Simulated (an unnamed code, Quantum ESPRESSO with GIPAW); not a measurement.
# BaZrF6: which site gives which 19F line?

The values are calculated: DFT, PBEsol, plane-wave PAW (pslibrary 1.0.0 recipes), scalar-relativistic, GIPAW shieldings (Quantum ESPRESSO with GIPAW, a patched development version). To turn shieldings into shifts, lines fitted to measured solids are used. 19F: δ = (90.6 − σ) / 1.258, zero at CFCl3, fitted to 14 measured values, from BaF2, BaLiF3, CdF2, InF3, K3YF6, KF, LiF, MgF2 and NaF and others, with a scatter of 7.1 ppm r.m.s. (CaF2, LaF3 and ScF3 fall off this line, as semilocal functionals put their cations' empty d or f shells too low, and are left out), on σ without the shape term. Kinds of site that fitted badly were split off after the misses were seen, so the scatter is that of the points kept. Spans are on the shift scale.

```
Ba Zr F
1.0
     3.84050   -5.67850    0.00000
     3.84050    5.67850    0.00000
     0.00000    0.00000    5.51100
Ba Zr F
2 2 12
Direct
  0.25000 0.75000 0.55585
  0.75000 0.25000 0.44415
  0.75000 0.75000 0.00000
  0.25000 0.25000 0.00000
  0.18099 0.43235 0.25038
  0.31901 0.06765 0.25038
  0.43235 0.18099 0.74962
  0.06765 0.31901 0.74962
  0.81901 0.56765 0.74962
  0.68099 0.93235 0.74962
  0.56765 0.81901 0.25038
  0.93235 0.68099 0.25038
  0.06936 0.93064 0.84817
  0.43064 0.56936 0.84817
  0.93064 0.06936 0.15183
  0.56936 0.43064 0.15183
```

The cell is an entry of the Crystallography Open Database; it need not be the form that is stable at ambient conditions. The coordinates shown are those after relaxation (atoms relaxed).

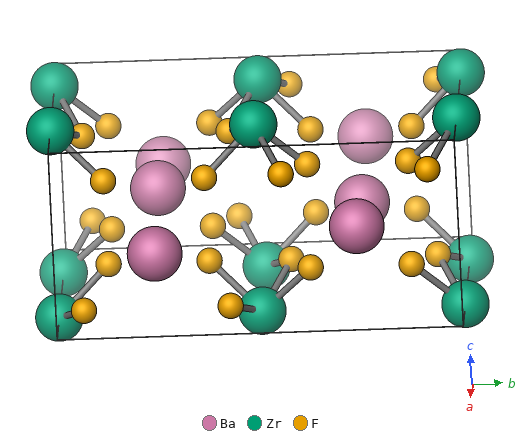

The structure (barium pink, zirconium teal, fluorine orange). Some periodic images of atoms are drawn too.

The F sites:

| site | atom no. | atoms in cell | site symmetry | surroundings | bonds (Å) |
| --- | --- | --- | --- | --- | --- |
| F(1) | 5 | 8 | 1 | bound to ZrBa2 | 2.03 to 2.95 |
| F(2) | 13 | 4 | m | bound to Zr2Ba | 2.24 to 2.61 |

The lines, in order of position:

```csv
line,δ_iso (ppm),relative area,span (ppm),skew
A,10.7,2,274.6,0.81
B,-36.1,1,13.2,-0.17
```

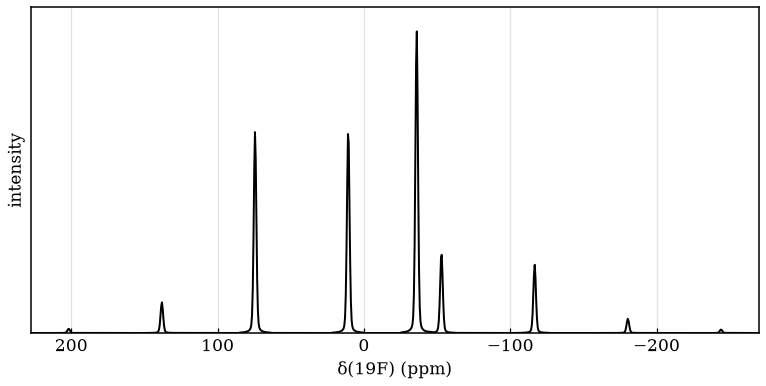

Simulated spectrum: 19F MAS at 60 kHz, 23.5 T (941.8 MHz), lines broadened by 2 ppm; rigid lattice, with dipolar and J couplings left out. Lines over 1.5 % of the strongest (ppm: area): 138.1: 0.10, 74.4: 0.66, 10.7: 0.68, -36.1: 1.00, -53.0: 0.27, -116.7: 0.22, -180.4: 0.05.

Assign each line to a crystallographic site.

The calculated assignment is A is F(1) (bound to ZrBa2); B is F(2) (bound to Zr2Ba). The areas settle A and B, whose multiplicities are unique.

Wall times in the study that this comes from, which may hold more runs than are used here (PBEsol, BaZrF6, 16 atoms, k-mesh 2×2×3, cutoff 55 Ry), all on 4 MPI ranks of AMD EPYC 9R45 (Zen 5), shared host:

| program | run | wall time |
| --- | --- | --- |
| Quantum ESPRESSO | SCF | 42 s |
| Quantum ESPRESSO's gipaw.x | NMR shieldings | 4.6 min |

Each time is that of one step. Some steps read the files of earlier runs, which need not all be listed here.

[Banner, clock, file and message-heading lines were taken out of the pw.x and gipaw.x logs.]

[Logs are printed without paths, hosts, clocks, repeated set-up lines and the standing remarks that a program may print on its own settings, such as how far it seeks lower states.]

[Hosts, paths, dates, database ids (printed as entryN), source tags and the programs' standing remarks are cut or masked in the printed files.]

[This study's Quantum ESPRESSO runs used a patched development version (8.0dev).]
